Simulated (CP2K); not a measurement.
# C2H8Si (dimethylsilane): SVWN5/def2-SVP

What is the vertical ionisation energy of C2H8Si (dimethylsilane) at SVWN5/def2-SVP? 

The calculation is run with CP2K 2026.2.

3 further runs of the same task are left out: 2 that didn't finish, 1 set aside as unsound or not needed.

**What was measured.**

From NIST CCCBDB, for the gas: dipole moment 0.75 D.

The runs below are set against these values where they give the same quantity.

## Step 1: The molecule

The species is C2H8Si (11 atoms), meant as a singlet with charge 0. As SMILES, `C[SiH2]C`. Geometry: relaxed at PBE0-D4/def2-TZVP.

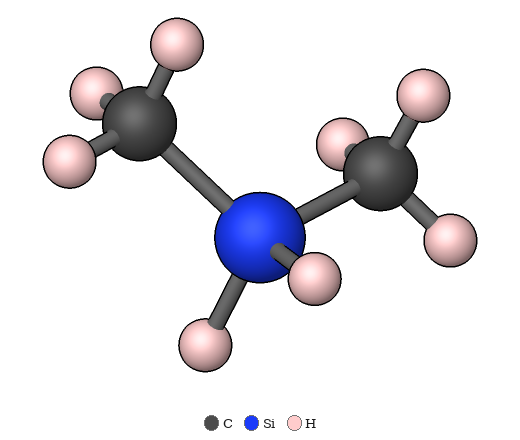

The structure, seen from a chosen angle (carbon dark grey, silicon blue, hydrogen pink).

## Step 2: A single-point energy at SVWN5/def2-SVP

File molecule.xyz:

```xyz
11

C     -1.050200     0.967200    -0.661200
Si    -0.309200    -0.653200    -0.087600
C      1.346600    -0.392300     0.745700
H     -2.015800     0.806900    -1.146100
H     -0.391700     1.464600    -1.377800
H     -1.204900     1.644900     0.182100
H     -0.139900    -1.564200    -1.256100
H     -1.245100    -1.319300     0.863300
H      2.058200     0.075200     0.060400
H      1.772600    -1.342000     1.077400
H      1.244800     0.255200     1.620300
```

File mol.inp:

```
&global
    project mol
    run_type ENERGY
    print_level MEDIUM
&end global

&force_eval
    method QUICKSTEP
    &dft
        basis_set_file_name ./def2_svp.basis
        potential_file_name POTENTIAL
        &qs
            method GAPW
            eps_default 1.0E-10
        &end qs
        &mgrid
            cutoff 280
            rel_cutoff 50
            ngrids 4
        &end mgrid
        &poisson
            periodic NONE
            poisson_solver MULTIPOLE
        &end poisson
        &scf
            scf_guess ATOMIC
            eps_scf 1.0E-06
            max_scf 40
            &ot
                minimizer CG
                preconditioner FULL_SINGLE_INVERSE
                linesearch 3PNT
            &end ot
            &outer_scf
                eps_scf 1.0E-06
                max_scf 10
            &end outer_scf
        &end scf
        &xc
            &xc_functional
                &lda_x
                &end lda_x
                &lda_c_vwn
                &end lda_c_vwn
            &end xc_functional
        &end xc
        &print
            &moments
                periodic F
                reference COM
                max_moment 1
            &end moments
            &mo_cubes
                nlumo 3
                nhomo -1
                write_cube F
            &end mo_cubes
            &lowdin ON
            &end lowdin
            &hirshfeld OFF
            &end hirshfeld
            &mo_molden ON
                ndigits 8
                nlumo 3
            &end mo_molden
        &end print
    &end dft
    &subsys
        &cell
            abc 11.1 10.2 10
            periodic NONE
        &end cell
        &topology
            coord_file_name molecule.xyz
            coord_file_format XYZ
            &center_coordinates
            &end center_coordinates
        &end topology
        &kind C
            basis_set def2-SVP
            potential ALL
            lebedev_grid 194
            radial_grid 100
        &end kind
        &kind Si
            basis_set def2-SVP
            potential ALL
            lebedev_grid 194
            radial_grid 100
        &end kind
        &kind H
            basis_set def2-SVP
            potential ALL
            lebedev_grid 194
            radial_grid 100
        &end kind
    &end subsys
&end force_eval
```

On the command line:

```console
$ OMP_NUM_THREADS=1 cp2k.psmp -i mol.inp -o mol.out
```

Log (excerpt; [...] marks lines left out):

```text
CP2K| version string:                                       CP2K version 2026.2
[...]
 GLOBAL| Method name                                                        CP2K
[...]
 GLOBAL| Run type                                                         ENERGY
[...]
 DFT| Spin restricted Kohn-Sham (RKS) calculation                            RKS
 DFT| Multiplicity                                                             1
[...]
 DFT| Charge                                                                   0
[...]
 FUNCTIONAL| LDA_X:
[...]
 FUNCTIONAL| LDA_C_VWN:
[...]
 QS| Method:                                                                GAPW
[...]
 QS| Density cutoff [a.u.]:                                                140.0
[...]
 QS| Relative density cutoff [a.u.]:                                        25.0
[...]
                             - Atoms:                                         11
[...]
                             - Spherical basis functions:                     86
[...]
 Number of electrons:                                                         34
[...]
     1 OT CG       0.64E-01    0.5     0.92260940      -337.5736775232 -3.38E+02
[...]
     6 OT CG       0.43E-02    0.4     0.00000075      -368.4184533264 -3.30E-12
  *** SCF run converged in     6 steps ***
[...]
  Overlap energy of the core charge distribution:               0.00000497276406
  Self energy of the core charge distribution:               -195.16969215378512
  Core Hamiltonian energy:                                   -172.40253142340444
  Hartree energy:                                              54.09716345849250
  Exchange-correlation energy:                                -10.62014850577275
[...]
                     Mulliken Population Analysis
 #  Atom  Element  Kind  Atomic population                           Net charge
       1     C        1          6.347553                             -0.347553
       2     Si       2         13.762306                              0.237694
       3     C        1          6.347495                             -0.347495
       4     H        3          0.905608                              0.094392
       5     H        3          0.910554                              0.089446
       6     H        3          0.910395                              0.089605
       7     H        3          1.044726                             -0.044726
       8     H        3          1.044692                             -0.044692
       9     H        3          0.910580                              0.089420
      10     H        3          0.905571                              0.094429
      11     H        3          0.910519                              0.089481
 # Total charge                             34.000000                  0.000000
[...]
  Dipole moment [Debye]
    X=  0.3757799E+00 Y=  0.7758849E+00 Z=  0.1066139E+00  Total=      0.8686625
[...]
 HOMO - LUMO gap [eV] :    8.132428
 ENERGY| Total FORCE_EVAL ( QS ) energy [hartree]           -368.418453326359554
[...]
```

Run time: 2.5 min. Hardware: 1 thread of AMD EPYC 9R45 (Zen 5), shared host; peak memory 0.67 GiB.

## Step 3: The doublet cation at the same level

File calc.inp:

```
&FORCE_EVAL
 METHOD QS
 &DFT
  BASIS_SET_FILE_NAME ./def2_svp.basis
  POTENTIAL_FILE_NAME POTENTIAL
  CHARGE 1
  MULTIPLICITY 2
  UKS T
  &QS
   METHOD GAPW
   EPS_DEFAULT 1.0E-10
  &END
  # real-space grids
  &MGRID
   CUTOFF 280
   REL_CUTOFF 50
   NGRIDS 4
  &END
  # isolated system
  &POISSON
   PERIODIC NONE
   POISSON_SOLVER MULTIPOLE
  &END
  # self-consistent field
  &SCF
   SCF_GUESS ATOMIC
   EPS_SCF 1.0E-06
   MAX_SCF 40
   &OT ON
    MINIMIZER CG
    PRECONDITIONER FULL_SINGLE_INVERSE
    LINESEARCH 3PNT
   &END
   &OUTER_SCF
    EPS_SCF 1.0E-06
    MAX_SCF 10
   &END
  &END
  # exchange and correlation
  &XC
   &XC_FUNCTIONAL
    &LDA_X
    &END
    &LDA_C_VWN
    &END
   &END
  &END
  &PRINT
   &MOMENTS
    PERIODIC F
    REFERENCE COM
    MAX_MOMENT 1
   &END
   &MO_CUBES
    NLUMO 1
    NHOMO -1
    WRITE_CUBE F
   &END
   &LOWDIN ON
   &END
   &HIRSHFELD OFF
   &END
   &MO_MOLDEN ON
    NDIGITS 8
    NLUMO 1
   &END
  &END
 &END
 # structure
 &SUBSYS
  &CELL
   ABC [angstrom] 11.1 10.2 10
   PERIODIC NONE
  &END
  &COORD
   UNIT bohr
   C     -1.9845904     1.8277431    -1.2494869
   Si    -0.5843033    -1.2343691    -0.1655400
   C      2.5447052    -0.7413396     1.4091688
   H     -3.8093099     1.5248200    -2.1658151
   H     -0.7402057     2.7676929    -2.6036647
   H     -2.2769310     3.1084105     0.3441191
   H     -0.2643727    -2.9559096    -2.3736850
   H     -2.3528980    -2.4931157     1.6314006
   H      3.8894343     0.1421074     0.1141395
   H      3.3497285    -2.5360125     2.0359909
   H      2.3523311     0.4822581     3.0619232
  &END
  &TOPOLOGY
   &CENTER_COORDINATES
   &END
  &END
  &KIND C
   BASIS_SET def2-SVP
   POTENTIAL ALL
   LEBEDEV_GRID 194
   RADIAL_GRID 100
  &END
  &KIND Si
   BASIS_SET def2-SVP
   POTENTIAL ALL
   LEBEDEV_GRID 194
   RADIAL_GRID 100
  &END
  &KIND H
   BASIS_SET def2-SVP
   POTENTIAL ALL
   LEBEDEV_GRID 194
   RADIAL_GRID 100
  &END
 &END
&END

&GLOBAL
 PROJECT calc
 RUN_TYPE ENERGY
 PRINT_LEVEL MEDIUM
&END
```

On the command line:

```console
$ OMP_NUM_THREADS=1 cp2k.psmp -i calc.inp > calc.out 2>&1
```

Log (excerpt; [...] marks lines left out):

```text
CP2K| version string:                                       CP2K version 2026.2
[...]
 GLOBAL| Method name                                                        CP2K
[...]
 GLOBAL| Run type                                                         ENERGY
[...]
 DFT| Spin unrestricted (spin-polarized) Kohn-Sham calculation               UKS
 DFT| Multiplicity                                                             2
[...]
 DFT| Charge                                                                   1
[...]
 FUNCTIONAL| LDA_X:
[...]
 FUNCTIONAL| LDA_C_VWN:
[...]
 QS| Method:                                                                GAPW
[...]
 QS| Density cutoff [a.u.]:                                                140.0
[...]
 QS| Relative density cutoff [a.u.]:                                        25.0
[...]
                             - Atoms:                                         11
[...]
                             - Spherical basis functions:                     86
[...]
 Number of electrons:                                                         17
[...]
     1 OT CG       0.64E-01    0.8     0.47040445      -337.0585690677 -3.37E+02
[...]
    11 OT CG       0.50E-03    0.7     0.00000091      -368.0265807940 -3.85E-11
  *** SCF run converged in    11 steps ***
[...]
  Overlap energy of the core charge distribution:               0.00000497276531
  Self energy of the core charge distribution:               -195.16969215378512
  Core Hamiltonian energy:                                   -172.66194947370184
  Hartree energy:                                              54.40610792718979
  Exchange-correlation energy:                                -10.29739380214769
[...]
  Dipole moment [Debye]
    X=  0.7920305E-01 Y=  0.1562986E+00 Z=  0.2051011E-01  Total=      0.1764172
[...]
 HOMO - LUMO gap [eV] :    0.011392
 ENERGY| Total FORCE_EVAL ( QS ) energy [hartree]           -368.026580794032782
[...]
```

Run time: 12 min. Hardware: 1 thread of AMD EPYC 9R45 (Zen 5), shared host; peak memory 0.72 GiB.

## Step 4: Outcome

Level: SVWN5/def2-SVP.

| quantity | value |
| --- | --- |
| singlet C2H8Si: total energy | -368.41845 Eh |
| singlet C2H8Si: dipole moment | 0.87 D |
| singlet C2H8Si: HOMO energy | -7.50 eV |
| singlet C2H8Si: LUMO energy | 0.63 eV |
| singlet C2H8Si: HOMO–LUMO gap | 8.13 eV |
| doublet cation: total energy | -368.02658 Eh |
| doublet cation: HOMO energy (highest over α and β) | -13.83 eV |
| doublet cation: LUMO energy (lowest over α and β) | -13.81 eV |
| doublet cation: ⟨S²⟩ | 0.751 |
| vertical ionisation energy (to the doublet cation) | 10.663 eV |

**Reading.** The vertical ionisation energy comes to 10.66 eV (1029 kJ/mol). The negative HOMO energy of the first species, 7.50 eV, lies 3.16 eV below that difference. At SVWN5/def2-SVP: The measured dipole moment is 0.75 D (NIST CCCBDB); the computed value is 0.12 D (16 %) too high.
